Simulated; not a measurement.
# LuBi (Fm-3m): phonon-mediated transition temperature, part 3 of 3

Each step names its level of theory.

So far, coupling constant λ: step 2 (resistivity: finite displacements, PBEsol) 0.121; step 3 (electron–phonon run: r2SCAN at its own relaxed cell) 0.0938. Also log mean phonon energy ħω_log (meV): step 2 9.80; step 3 10.5.

## (4) Electron–phonon run: spin–orbit coupling

Spin–orbit coupling splits bands near the Fermi level of heavy elements; the run uses the base functional.

This step: DFT PBEsol, spin-orbit coupling, plane waves, PAW.

The input, input.yaml:

```yaml
crystal:
  lattice:
    - [0.0, 3.0672109723, 3.0672109723]
    - [3.0672109723, 0.0, 3.0672109723]
    - [3.0672109723, 3.0672109723, 0.0]
  atoms:
    - { symbol: Lu, position: [0.5, 0.5, 0.5] }
    - { symbol: Bi, position: [0.0, 0.0, 0.0] }
kpoints:
  mp_grid: { grid: [6, 6, 6] }
hamiltonian:
  xc: pbesol
  pseudopotentials: { kind: paw_fr }
scf:
  occupations: { method: methfessel_paxton, width: 0.2 }
output:
  eigenvalues: true
magnetization:
  noncollinear: true
  spin_orbit: true
phonons:
  method: dfpt
  qmesh: [2, 2, 2]
  temperatures: { t_max: 1000, t_step: 50 }
  qpath:
    path:
      - [[0.0, 0.0, 0.0], [0.5, 0.0, 0.5], [0.625, 0.25, 0.625]]
      - [[0.375, 0.375, 0.75], [0.0, 0.0, 0.0], [0.5, 0.5, 0.5], [0.5, 0.25, 0.75], [0.5, 0.0, 0.5]]
    npoints: 10
  electrical_resistivity:
    mesh: [12, 12, 12]
    temperatures: [20.0, 50.0, 80.0, 100.0, 150.0, 200.0, 273.0, 300.0, 400.0, 500.0, 600.0, 800.0]
  superconductivity: { mesh: [12, 12, 12], eliashberg_equations: false }
```

On the command line:

```console
dft run input.yaml --threads 4 --pin off --max-ram 10240MiB --backend cpu --events-out ev --progress --plain --runs-dir out
```

Numbers of over 12 decimals in the logs are rounded to 6 here.

Log:

```text
[...]
non-collinear run that drives no moment, with spin-orbit: no starting moment large enough to seed its density (crystal.atoms[].spin), no starting occupations that ask for one, no magnetisation constraint and no magnetic field, so the semilocal B_xc is pinned to zero
Crystal: 2 atoms, lattice volume = 57.711 Å³
Basis set: ecut = 420 eV, 1139 PW (Γ), exchange–correlation on 60×60×60 points (8 copies of the dense FFT grid, shifted against one another)
Bands: 48, of which v1, the nominal top of the filled ones, is band 40 counted from 1 (39 counted from 0)
Symmetry: 48 space group operations + 48 with time reversal
k-points: 16 of 216
Projection manifold: j_resolved (fully-relativistic pseudo-atomic orbitals)
[...]
SCF iter   1: F=—  HF=-26913.192623 eV  |F-HF|=—  |Δ(HF+E_count)|=         —  Δρ=4.70e-2  dr2=1.59e0  dr2_m=0.00e0 (ungated)  ethr=3.10e-3  |M|=0.00e0 ∫|m|=0.00e0 μB  |m|>n=0.0e0 m-floor=0.0e0 τ_xc=0.0e0  β_m=0.30  ⟨swp⟩=7.6  Hψ=1945  notcnv=0
[...]
SCF iter  11: F=-26912.639751 eV  HF=-26912.639751 eV  |F-HF|=3.64e-12  |Δ(HF+E_count)|=  7.28e-12  S|Δr|=    0.00e0  Δρ=1.77e-8  dr2=4.34e-14  dr2_m=0.00e0 (ungated)  ethr=1.00e-12  |M|=0.00e0 ∫|m|=0.00e0 μB  |m|>n=0.0e0 m-floor=0.0e0 τ_xc=0.0e0  ⟨swp⟩=6.8  Hψ=2146  notcnv=0
SCF 1 converged in 11 iterations: F = -26912.639751 eV  dr2 = 4.34e-14
[...]
Projection manifold: j_resolved (fully-relativistic pseudo-atomic orbitals)
[...]
SCF iter   4: F=-26912.639751 eV  HF=-26912.639751 eV  |F-HF|=0.00e0  |Δ(HF+E_count)|=  1.46e-11  S|Δr|=    0.00e0  Δρ=1.10e-7  dr2=5.35e-12  dr2_m=0.00e0 (ungated)  ethr=1.00e-12  |M|=0.00e0 ∫|m|=0.00e0 μB  |m|>n=0.0e0 m-floor=0.0e0 τ_xc=0.0e0  ⟨swp⟩=5.1  Hψ=1669  notcnv=0
SCF 2 converged in 4 iterations: F = -26912.639751 eV  dr2 = 5.35e-12
[...]
DFPT response loops at q = (0, 0, 0) (fractional): preconditioner auto → Kerker (q_TF=auto, 2.567 Å⁻¹) (partly filled bands, converged f_vac=0.000); β = 1.00, the filter's whole step (`scf.mixing.beta` (0.30) is not read by the response loops under this deck's `scf.mixing.preconditioner`; to damp them name `kerker` or `kerker_dos`, under which they read `scf.mixing.beta`, and type it under 1.00, their step now; both keys bind the ground state too); Broyden in place of MSR1
[...]
Projection manifold: j_resolved (fully-relativistic pseudo-atomic orbitals)
SCF iter   1: F=—  HF=-26913.192623 eV  |F-HF|=—  |Δ(HF+E_count)|=         —  Δρ=4.70e-2  dr2=1.59e0  dr2_m=0.00e0 (ungated)  ethr=3.10e-3  |M|=0.00e0 ∫|m|=0.00e0 μB  |m|>n=0.0e0 m-floor=0.0e0 τ_xc=0.0e0  β_m=0.30  ⟨swp⟩=7.6  Hψ=1945  notcnv=0
[...]
SCF iter  11: F=-26912.639751 eV  HF=-26912.639751 eV  |F-HF|=3.64e-12  |Δ(HF+E_count)|=  7.28e-12  S|Δr|=    0.00e0  Δρ=1.77e-8  dr2=4.36e-14  dr2_m=0.00e0 (ungated)  ethr=1.00e-12  |M|=0.00e0 ∫|m|=0.00e0 μB  |m|>n=0.0e0 m-floor=0.0e0 τ_xc=0.0e0  ⟨swp⟩=3.0  Hψ=1041  notcnv=0
SCF 3 converged in 11 iterations: F = -26912.639751 eV  dr2 = 4.36e-14
[...]
SCF converged after 11 iterations
[...]
Magnetization: |M| = 0.0000 μB,  M = (+0.0000, +0.0000, +0.0000) μB
Absolute magnetization: 0.0000 μB (∫|m|)
  site 0: m = (+0.0000, +0.0000, +0.0000) μB, |m| = 0.0000 μB  (R = 1.27 Å)
  site 1: m = (+0.0000, +0.0000, +0.0000) μB, |m| = 0.0000 μB  (R = 1.27 Å)
Free energy (F): -26912.639751 eV
[...]
Internal energy: -26912.641018 eV  (E = F + TS)
E sigma→0 (E₀):  -26912.640068 eV
Entropy (-TS):   0.001266 eV (0.633 meV/atom)
Fermi energy:    13.172591 eV
[...]
--- Band table (eV; the first three rows and the last of 16) ---
  k-point 0: bands = [... 36 lower, 14.1690, 14.1690, 14.1690, 14.1690, 14.4003, 14.4003, 14.8777, 14.8777, ... 4 higher]
  k-point 1: bands = [... 36 lower, 12.4525, 12.4525, 13.0861, 13.0861, 14.4504, 14.4504, 14.6854, 14.6854, ... 4 higher]
  k-point 2: bands = [... 36 lower, 11.1727, 11.1727, 11.9746, 11.9746, 14.8466, 14.8466, 15.4415, 15.4415, ... 4 higher]
  k-point 15: bands = [... 36 lower, 10.4813, 10.4813, 11.0933, 11.0933, 14.4412, 14.4412, 15.3705, 15.3705, ... 4 higher]
--- Phonons (Γ-DFPT): 2 representative perturbations + reference (Σ response iterations 9) ---
  ASR residual: 1.914e-5 → 0.000e0 eV/Å²; symmetrization residual: 5.136e-7 eV/Å²
  ASR residual per site (eV/Å²): 2.86e-6 1.91e-5
  Γ frequencies (cm⁻¹): 0.00 0.00 0.00 124.48 124.48 124.48
--- Phonons (arbitrary-q DFPT): 3 irreducible q on the 2×2×2 mesh ---
[...]
interpolated dispersion: 62 rows × 6 modes
[...]
--- Electrical resistivity: potentials and phonons of a 2×2×2 supercell ---
[...]
at the Fermi level of each mesh (of a tensor a third of its trace):
[...]
12×12×12                     0.1827              2.6518    0.1560    0.1691           9.182
          6×6×6                     0.1710              2.1839    0.1405    0.1511           9.896
          3×3×3                     0.6454              1.7389    0.4806    0.6208          10.334
  resistivity on the deck's mesh, µΩ·cm:
[...]
20.00     3.1146e-1              no     3.1146e-1     3.1146e-1     3.1146e-1       4.1297e-1         3.1375e-1
     50.00      2.7056e0              no      2.7056e0      2.7056e0      2.7056e0        2.9917e0          2.5348e0
     80.00      6.0272e0              no      6.0272e0      6.0272e0      6.0272e0        6.2425e0          5.6213e0
    100.00      8.1974e0              no      8.1974e0      8.1974e0      8.1974e0        8.3670e0          7.6428e0
    150.00      1.3350e1              no      1.3350e1      1.3350e1      1.3350e1        1.3478e1          1.2450e1
    200.00      1.8283e1              no      1.8283e1      1.8283e1      1.8283e1        1.8419e1          1.7056e1
    273.00      2.5299e1              no      2.5299e1      2.5299e1      2.5299e1        2.5483e1          2.3606e1
    300.00      2.7859e1              no      2.7859e1      2.7859e1      2.7859e1        2.8069e1          2.5997e1
    400.00      3.7236e1              no      3.7236e1      3.7236e1      3.7236e1        3.7567e1          3.4755e1
    500.00      4.6493e1              no      4.6493e1      4.6493e1      4.6493e1        4.6987e1          4.3400e1
    600.00      5.5680e1              no      5.5680e1      5.5680e1      5.5680e1        5.6381e1          5.1979e1
    800.00      7.3842e1              no      7.3842e1      7.3842e1      7.3842e1        7.5101e1          6.8944e1
[...]
vibrations of 8 cells: unjudged by the run; compare a larger repeat
[...]
--- Superconductivity: potentials and phonons of a 2×2×2 supercell ---
  pairing by harmonic phonons, in the closed forms alone; spin fluctuations are left out
           mesh         λ    ħω_log (meV)  μ* declared at (meV)
       12×12×12    0.1560           9.182               11.435
          6×6×6    0.1405           9.896               11.807
          3×3×3    0.4806          10.334               11.835
  λ by the species' shares of the modes' patterns: Lu 0.0785, Bi 0.0775
[...]
0.08      0.000         0.000             -             -             -             -              -
      0.10      0.000         0.000             -             -             -             -              -
      0.12      0.000         0.000             -             -             -             -              -
      0.13      0.000         0.000             -             -             -             -              -
      0.14      0.000         0.000             -             -             -             -              -
      0.16          -             -             -             -             -             -              -
      0.20          -             -             -             -             -             -              -
[...]
vibrations of 8 cells: unjudged by the run; compare a larger repeat
[...]
```

Run time: 5.3 min. Hardware: 4 threads of Arm Neoverse V2, shared host; peak memory 7.9 GiB; 20 min of CPU time.

Numbers from this step:

- volume per atom: 28.86 Å³
- zero point energy: 0.03198 eV/cell
- highest frequency, solved or plainly interpolated: 125.3 cm⁻¹
- Debye temperature (second moment): 170 K
- resistivity at 300 K: 27.86 μΩ cm
- coupling constant λ: 0.156
- density of states at the Fermi level: 0.1827 states/eV a spin and cell
- log mean phonon energy ħω_log: 9.182 meV
- transport coupling constant λ_tr: 0.1691, 0.1691, 0.1691 (xx, yy, zz)
- Drude plasma energy: 2.652, 2.652, 2.652 eV (xx, yy, zz)
- resistivity times mean free path: 47.93, 47.93, 47.93 × 10⁻¹⁶ Ω m² (xx, yy, zz)
- second-moment phonon energy ħω₂: 11.44 meV
- coupling λ by branch: 0.0246, 0.0232, 0.0231, 0.0292, 0.0317, 0.0242 (branches by rank of frequency)

An empty cell: under 1 mK by a formula, or no transition down to the floor of the Eliashberg search. Transition temperatures:

| μ* | McMillan Tc (K) | Allen–Dynes Tc (K) |
| --- | --- | --- |
| 0.08 | - | - |
| 0.1 | - | - |
| 0.12 | - | - |
| 0.13 | - | - |
| 0.14 | - | - |
| 0.16 | - | - |
| 0.2 | - | - |

The Eliashberg function α²F has structure finer than the step of the table below, so its rows give means over 1 meV, whole bins alone (the curve runs from 0.061 to 15.6 meV). Peaks (meV: height): α²F 4.8: 0.0953, 14.9: 0.616; α²F tr 4.8: 0.102, 14.9: 0.765.

Table of Eliashberg function α²F by phonon energy; means over each step:

| phonon energy (meV) | α²F | α²F tr |
| --- | --- | --- |
| 1 | 1.4e-4 | 5.9e-5 |
| 2 | 0.00207 | 0.00130 |
| 3 | 0.00569 | 0.00519 |
| 4 | 0.0147 | 0.0165 |
| 5 | 0.0631 | 0.0693 |
| 6 | 0.0327 | 0.0362 |
| 7 | 0.0231 | 0.0260 |
| 8 | 0.0186 | 0.0199 |
| 9 | 0.0161 | 0.0157 |
| 10 | 0.0159 | 0.0144 |
| 11 | 0.0170 | 0.0147 |
| 12 | 0.0114 | 0.0119 |
| 13 | 0.0481 | 0.0498 |
| 14 | 0.214 | 0.230 |
| 15 | 0.336 | 0.386 |

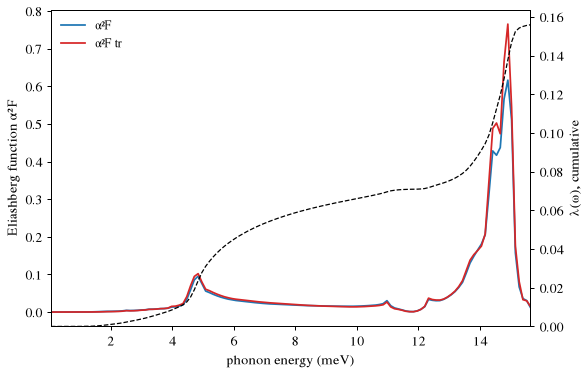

Eliashberg function α²F, plotted against phonon energy. The dashed line is the running λ.

The Eliashberg function α²F has structure finer than the step of the table below, so its rows give means over 1 meV, whole bins alone (the curve runs from 0.061 to 15.6 meV). Peaks (meV: height): α²F 4.8: 0.0953, 14.9: 0.616; Lu 4.8: 0.0494, 14.9: 0.313; Bi 4.8: 0.0459, 14.9: 0.303.

The Eliashberg function α²F by phonon energy; means over each step:

| phonon energy (meV) | α²F | Lu | Bi |
| --- | --- | --- | --- |
| 1 | 1.4e-4 | 6.4e-5 | 7.6e-5 |
| 2 | 0.00207 | 9.8e-4 | 0.00108 |
| 3 | 0.00569 | 0.00274 | 0.00296 |
| 4 | 0.0147 | 0.00728 | 0.00744 |
| 5 | 0.0631 | 0.0325 | 0.0305 |
| 6 | 0.0327 | 0.0168 | 0.0159 |
| 7 | 0.0231 | 0.0118 | 0.0112 |
| 8 | 0.0186 | 0.00941 | 0.00913 |
| 9 | 0.0161 | 0.00796 | 0.00810 |
| 10 | 0.0159 | 0.00763 | 0.00829 |
| 11 | 0.0170 | 0.00745 | 0.00953 |
| 12 | 0.0114 | 0.00487 | 0.00658 |
| 13 | 0.0481 | 0.0229 | 0.0252 |
| 14 | 0.214 | 0.108 | 0.106 |
| 15 | 0.336 | 0.171 | 0.165 |

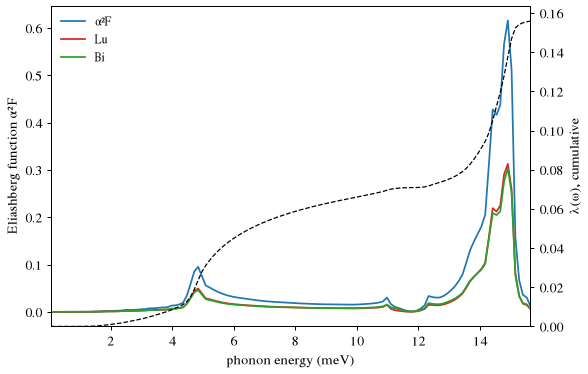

Eliashberg function α²F, plotted against phonon energy. The dashed line is the running λ.

## (5) Outcome

```yaml
meshes: q 2×2×2, k 6×6×6, scattering 12×12×12
coupling_constant_lambda: 0.156
log_mean_phonon_energy_omega_log: 9.18 meV
```

In the last run (PBEsol, spin–orbit coupling, q 2×2×2, k 6×6×6, scattering 12×12×12), with λ = 0.16 and ħω_log = 9.18 meV, Tc at μ* = 0.13 is under 1 mK by the formulas. In that run Allen and Dynes's formula gives no transition above 0.05 K at μ* = 0.10 or more. By the run's own test λ is not converged in the fine mesh: it moves by 10 % between the two finest. The run's transport test calls it not converged in the mesh; ρ(300 K) moves by 35 % in the component that moves most. These meshes are coarse. Over the runs, λ takes the values 0.121, 0.0938 and 0.156, in the order shown. μ* is a typed number, phonons are harmonic, and spin fluctuations are left out; with λ this near or under μ*(1 + 0.62 λ), the formulas give Tc only to its order of magnitude, or none.

[Logs are printed without paths, hosts, clocks, repeated set-up lines and the standing remarks that a program may print on its own settings, such as how far it seeks lower states.]

[Hosts, paths, dates, database ids (printed as entryN), source tags and the programs' standing remarks are cut or masked in the printed files.]
